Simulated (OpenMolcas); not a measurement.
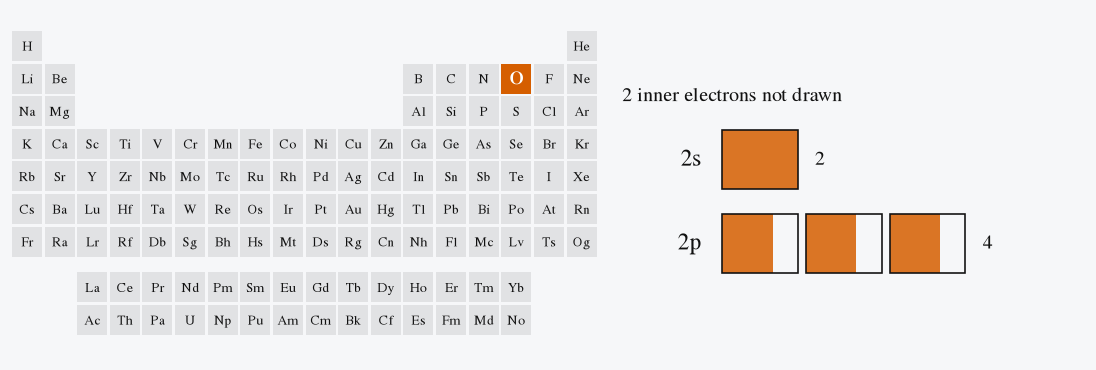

Left, the place of oxygen in the periodic table; right, the outer shells of the leading configuration of the lowest level: a box for each of the 2l + 1 orbitals, shaded by the share of the shell that is filled, with the electron count at the right.

Multiconfigurational calculation for O

O. Computed at this level: state-averaged SS-CASPT2, IPEA shift 0.3, sigma1 shift 0.3 hartree, active space 6 electrons in the shells 2s 2p 3s 3p, basis ANO-RCC-VDZP, DKH4 scalar Hamiltonian, spin-orbit coupling by RASSI with atomic mean-field integrals (OpenMolcas).

Summary:

| quantity | value |
| --- | --- |
| outcome | converged |
| lowest level | 2p⁴ ³P₂ |
| first excited level | 2p⁴ ³P₁, 136 cm⁻¹ (measured: 158) |
| energy of the lowest spin-free term | −74.97960 hartree |
| energy of the lowest spin-orbit level | −74.97991 hartree |
| CASPT2 correlation energy | −0.0641 hartree |
| largest spread among components of a term | 6.3 cm⁻¹ |
| lowest reference weight | 0.984 |
| hardware | 1 thread of Arm Neoverse V1, 24 GiB of memory available, shared host |
| wall time | 1.2 s |

Remarks:

Caveats: extra active shells serve correlation only, their own levels not computed; only configurations of the active space are included.

Input:
```
&GATEWAY
Coord
1

O 0.0 0.0 0.0
Basis=ANO-RCC-VDZP
Group=XYZ
NoMove
AngMom=0.0 0.0 0.0
AMFI
&SEWARD
Relativistic=R04O02
&RASSCF
FileOrb=start.orb
Symmetry=1
Spin=3
nActEl=6 0 0
Inactive=1 0
Ras2=1 3
CIRoot=3 3 1
SDav=3
CIMx=300
Iter=120 100
PrWF=0.3
OrbListing=Nothing
MaxOrb=0
Atom
>>> COPY $Project.JobIph JOBPRE
&RASSCF
FileOrb=start.orb
Symmetry=1
Spin=3
nActEl=6 0 0
Inactive=1 0
Ras2=2 6
CIRoot=3 3 1
SDav=744
CIMx=300
Iter=120 100
PrWF=0.3
OrbListing=Nothing
MaxOrb=0
Atom
>>> COPY $Project.JobIph JOB001
&RASSCF
FileOrb=start.orb
Symmetry=1
Spin=1
nActEl=6 0 0
Inactive=1 0
Ras2=2 6
CIRoot=19 19 1
SDav=616
CIMx=300
Iter=120 100
PrWF=0.3
OrbListing=Nothing
MaxOrb=0
Atom
CIOnly
>>> COPY $Project.JobIph JOB002
&RASSI
NrOfJobIphs=2 3 6
1 2 3
1 2 3 4 5 6
IphNames
JOB001
JOB002
EJob
SpinOrbit
DIPRint=1.0
SOCoupling=1000.0
Subsets=2
MEES
Property=10
'ANGMOM' 1 'ANGMOM' 2 'ANGMOM' 3 'MLTPL  1' 1 'MLTPL  1' 2 'MLTPL  1' 3
'AMFI' 1 'AMFI' 2 'AMFI' 3 'MLTPL  2' 6
SOProperty=3
'ANGMOM' 1 'ANGMOM' 2 'ANGMOM' 3
>>> COPY JOB001 $Project.JobIph
&CASPT2
Multistate=3 1 2 3
NoMult
Frozen=1 0
IPEA=0.3
Sig1=0.3
MaxIter=60
WThr=0.0 0.3 0.05
PrWF=0.5
NoMix
>>> COPY JOB002 $Project.JobIph
&CASPT2
Multistate=6 1 2 3 4 5 6
NoMult
Frozen=1 0
IPEA=0.3
Sig1=0.3
MaxIter=60
WThr=0.0 0.3 0.05
PrWF=0.5
NoMix
```

The file start.orb holds starting orbitals from an earlier step. A driver script formed the levels outside the program, from RASSI's spin-orbit matrix and the CASPT2 energies (for multi-state variants, the effective Hamiltonian), averaged over the components of each term or state. The log and the time are those of the CASPT2 step.

Command:
```bash
OMP_NUM_THREADS=1 MOLCAS_MEM=2252 MOLCAS_PROJECT=a pymolcas a.inp > a.log  # once for each step of the input, in one work folder
```

Output (extracts):
```
--- CASPT2 ---
Orbital specifications:
      -----------------------

      Symmetry species                           1   2
                                                ag  au
      Frozen orbitals                            1   0
      Inactive orbitals                          0   0
      Active orbitals                            2   6
      Secondary orbitals                         5   0
      Deleted orbitals                           0   0
      Number of basis functions                  8   6
Type of calculation                        SS-CASPT2
      Fock operator                              state-specific
      IPEA shift                                 0.30
      Real shift                                 0.00
      Imaginary shift                            0.00
      Sigma^1 regularizer                        0.30
      The input orbitals will be transformed to quasi-canonical
Reference energy:         -74.9155298126
      E2 (Non-variational):      -0.0640791696
      Shift correction:          -0.0000002310
      E2 (Variational):          -0.0640794006
      Total energy:             -74.9796092132
      Residual norm:              0.0000004132
      Reference weight:           0.98533
      Contributions to the CASPT2 correlation energy
      Active & Virtual Only:         -0.0640791696
      One Inactive Excited:           0.0000000000
      Two Inactive Excited:           0.0000000000
Reference energy:         -74.9155298126
      E2 (Non-variational):      -0.0640607407
      Shift correction:          -0.0000002330
      E2 (Variational):          -0.0640609736
      Total energy:             -74.9795907862
      Residual norm:              0.0000004429
      Reference weight:           0.98534
      Contributions to the CASPT2 correlation energy
      Active & Virtual Only:         -0.0640607407
      One Inactive Excited:           0.0000000000
      Two Inactive Excited:           0.0000000000
::    CASPT2 Root  1     Total energy:    -74.97960921
::    CASPT2 Root  2     Total energy:    -74.97959079
::    CASPT2 Root  3     Total energy:    -74.97959853
--- CASPT2 ---
Orbital specifications:
      -----------------------

      Symmetry species                           1   2
                                                ag  au
      Frozen orbitals                            1   0
      Inactive orbitals                          0   0
      Active orbitals                            2   6
      Secondary orbitals                         5   0
      Deleted orbitals                           0   0
      Number of basis functions                  8   6
Type of calculation                        SS-CASPT2
      Fock operator                              state-specific
      IPEA shift                                 0.30
      Real shift                                 0.00
      Imaginary shift                            0.00
      Sigma^1 regularizer                        0.30
      The input orbitals will be transformed to quasi-canonical
Reference energy:         -74.8330673708
      E2 (Non-variational):      -0.0675099357
      Shift correction:          -0.0000003412
      E2 (Variational):          -0.0675102769
      Total energy:             -74.9005776476
      Residual norm:              0.0000007065
      Reference weight:           0.98429
      Contributions to the CASPT2 correlation energy
      Active & Virtual Only:         -0.0675099357
      One Inactive Excited:           0.0000000000
      Two Inactive Excited:           0.0000000000
Reference energy:         -74.8330673708
      E2 (Non-variational):      -0.0674903590
      Shift correction:          -0.0000003209
      E2 (Variational):          -0.0674906799
      Total energy:             -74.9005580506
      Residual norm:              0.0000006547
      Reference weight:           0.98430
      Contributions to the CASPT2 correlation energy
      Active & Virtual Only:         -0.0674903590
      One Inactive Excited:           0.0000000000
      Two Inactive Excited:           0.0000000000
::    CASPT2 Root  1     Total energy:    -74.90057765
::    CASPT2 Root  2     Total energy:    -74.90055805
::    CASPT2 Root  3     Total energy:    -74.90058679
::    CASPT2 Root  4     Total energy:    -74.90057287
::    CASPT2 Root  5     Total energy:    -74.90057921
::    CASPT2 Root  6     Total energy:    -74.82183863
```

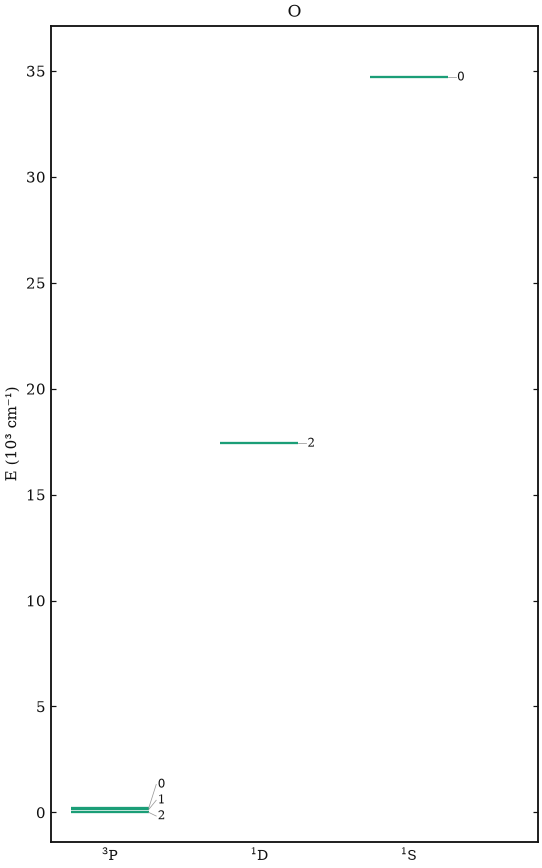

Level diagram of O I (neutral oxygen). The lowest level is 2p⁴ ³P₂. The first excited level, 2p⁴ ³P₁, lies at 136 cm⁻¹. The ground term spreads over 203 cm⁻¹ in the order J = 2, 1, 0, an inverted multiplet. All levels drawn have even parity, so no electric dipole line joins them. The leading LS term holds 100 % of a level on average. The ground level has g = 1.501. Spin-orbit coupling puts the ground level 68.4 cm⁻¹ below the lowest spin-free term.

| Configuration | Level | E (cm⁻¹) | LS purity (%) |
| --- | --- | --- | --- |
| 2p⁴ | ³P₂ | 0 | 100 |
| 2p⁴ | ³P₁ | 136 | 100 |
| 2p⁴ | ³P₀ | 203 | 100 |
| 2p⁴ | ¹D₂ | 17,410 | 100 |
| 2p⁴ | ¹S₀ | 34,690 | 100 |
